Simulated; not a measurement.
**Single-point calculation of Si4NH12ClO3**

- system: Si4NH12ClO3
- method: RKS PBE0-D4/def2-TZVPP

The geometry is the product side of a reaction. The reaction was set up to form Si1–N10 and O2–H9 and to break Si1–O2 and H9–N10 (atoms counted from 1 in the order of the input); sticks are drawn by distance alone. The geometry comes from this level: PBE0-D4/def2-TZVP.

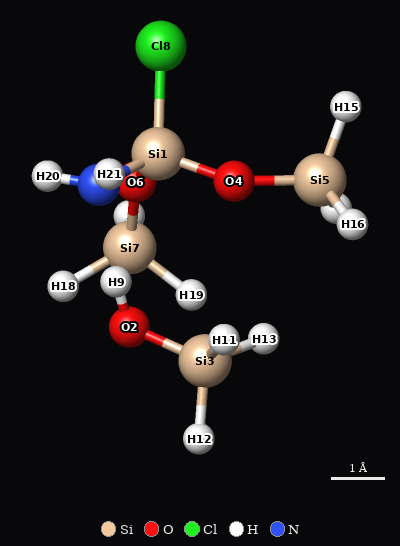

**Figure 1.** The input geometry (ball-and-stick view, seen at a tilt; atoms are numbered from 1 in the order of the input).

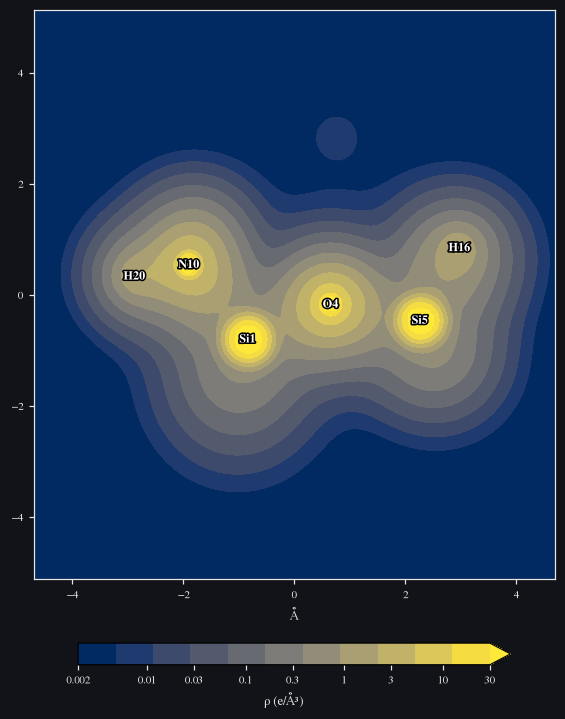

**Figure 2.** Total electron density on the plane of atoms O4, Si1 and N10. Si–O (1.61 Å): ρ at the midpoint is about 1.2 e/Å³. Si–N (1.72 Å): ρ is about 1.2 e/Å³ halfway. Si–O (1.65 Å): ρ at the midpoint is about 1.1 e/Å³. N–H (1.01 Å): ρ at the midpoint is about 2.9 e/Å³, with its minimum of 2.3 e/Å³ about 0.7 Å from N.

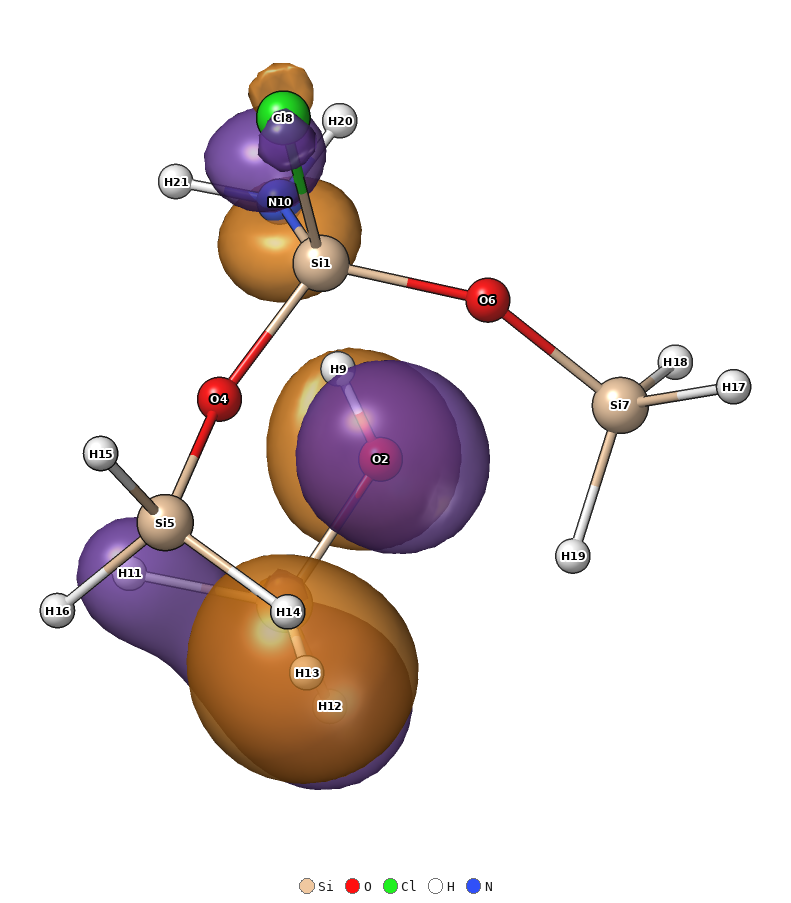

**Figure 3.** One frontier orbital at ±0.1 Å⁻³ᐟ² (orange and purple are the two phases), seen at an oblique angle. The HOMO, at −8.40 eV. By Hirshfeld shares it lies mainly on O2 (40 %), Si3 (20 %) and H13 (15 %).

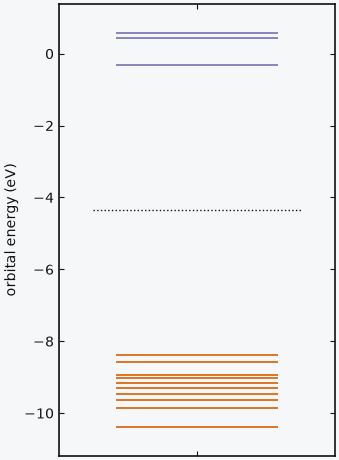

**Figure 4.** Orbital energies near the frontier; the dotted line parts filled from empty levels, and levels within 0.02 eV of each other stand side by side. Highest filled −8.40 eV, lowest empty −0.32 eV, 8.08 eV apart.

These pictures come from the run below.

Input:
```yaml
crystal:
  periodic: [false, false, false]
  atoms:
    - {symbol: Si, position_ang: [0.905516, 0.364528, 1.341903]}
    - {symbol: O, position_ang: [0.635651, 0.276976, -2.010055]}
    - {symbol: Si, position_ang: [-0.942827, 0.566684, -2.345841]}
    - {symbol: O, position_ang: [-0.653718, 0.701408, 1.119303]}
    - {symbol: Si, position_ang: [-2.207064, 0.396080, 1.569836]}
    - {symbol: O, position_ang: [1.307644, -1.133723, 0.937243]}
    - {symbol: Si, position_ang: [1.212434, -2.383006, -0.134068]}
    - {symbol: Cl, position_ang: [1.336508, 0.582081, 3.330927]}
    - {symbol: H, position_ang: [1.054103, 0.800609, -1.299330]}
    - {symbol: N, position_ang: [1.766759, 1.456278, 0.335629]}
    - {symbol: H, position_ang: [-1.307081, 1.985434, -2.071010]}
    - {symbol: H, position_ang: [-1.164330, 0.264805, -3.781930]}
    - {symbol: H, position_ang: [-1.852057, -0.300191, -1.543262]}
    - {symbol: H, position_ang: [-2.527573, -1.031676, 1.326890]}
    - {symbol: H, position_ang: [-2.372455, 0.707854, 3.011291]}
    - {symbol: H, position_ang: [-3.087245, 1.267044, 0.757941]}
    - {symbol: H, position_ang: [1.467629, -3.623775, 0.638978]}
    - {symbol: H, position_ang: [2.250561, -2.226857, -1.178050]}
    - {symbol: H, position_ang: [-0.141459, -2.443398, -0.733430]}
    - {symbol: H, position_ang: [2.769020, 1.334752, 0.287513]}
    - {symbol: H, position_ang: [1.549988, 2.437990, 0.439625]}
basis:
  gaussian: {orbitals: def2-TZVPP}
hamiltonian: {xc: pbe0, dispersion: d4}
output: {orbitals: {seedname: orbitals}}
```

Command:
```bash
dft run in.yaml --threads 4 --pin off --events-out ev --progress --plain --max-ram 46080MiB --backend cuda --devices 0, --max-vram 37GiB
```

Log:
```
Functional definition: PBE0
  name "PBE0"
  cite "Adamo & Barone, J. Chem. Phys. 110, 6158 (1999) doi:10.1063/1.478522"
  cite "Perdew, Burke & Ernzerhof, Phys. Rev. Lett. 77, 3865 (1996) doi:10.1103/PhysRevLett.77.3865"
  parent pbe
  parameter a = 0.25
  parameter kappa = 0.804
  parameter beta = 0.06672455060314922
  exchange = (1 - a)*pbe_x(kappa = kappa, mu = beta*pi^2/3) + a*exact_x
  correlation = pbe_c(beta = beta)
2805 factors; their error is unknown
mean field evaluation 1: about -51831.6507 eV, gradient 9.9e1 eV
mean field evaluation 2: about -51807.1409 eV, gradient 1.5e2 eV
mean field evaluation 4: about -51847.1474 eV, gradient 7.7e0 eV
mean field evaluation 8: about -51847.2501 eV, gradient 4.1e-1 eV
mean field evaluation 16: about -51847.3650 eV, gradient 2.0e-4 eV
mean field -51847.36496036 eV, -1905.3555188870 hartree, gradient 3.4e-5 eV, S^2 0.000000; 0 other end points of the search recorded, 0 dependent functions left out
reference -51847.36500994 eV, -1905.3555207089 hartree; 58, 58 occupied and 444, 444 virtual orbitals, 2805 factors
Total energy: -51848.01298451 eV, -1905.3793333354 hartree
```

Results in brief:

| quantity | value |
| --- | --- |
| outcome | converged |
| total energy | −51848.0130 eV |
| mean-field energy | −51847.3650 eV |
| dispersion energy | −0.6480 eV |
| SCF solution under orbital rotations | stable |
| HOMO | −8.40 eV |
| LUMO | −0.32 eV |
| hardware | 4 CPU threads and a GPU, shared host |
| wall time | 5.5 s (CPU time 6.9 s) |
| peak memory | 1.4 GiB |

Hardware: one NVIDIA H100 GPU, with 4 threads of AMD EPYC 7R13. The machine and GPU were shared with other jobs. The program was a development build.
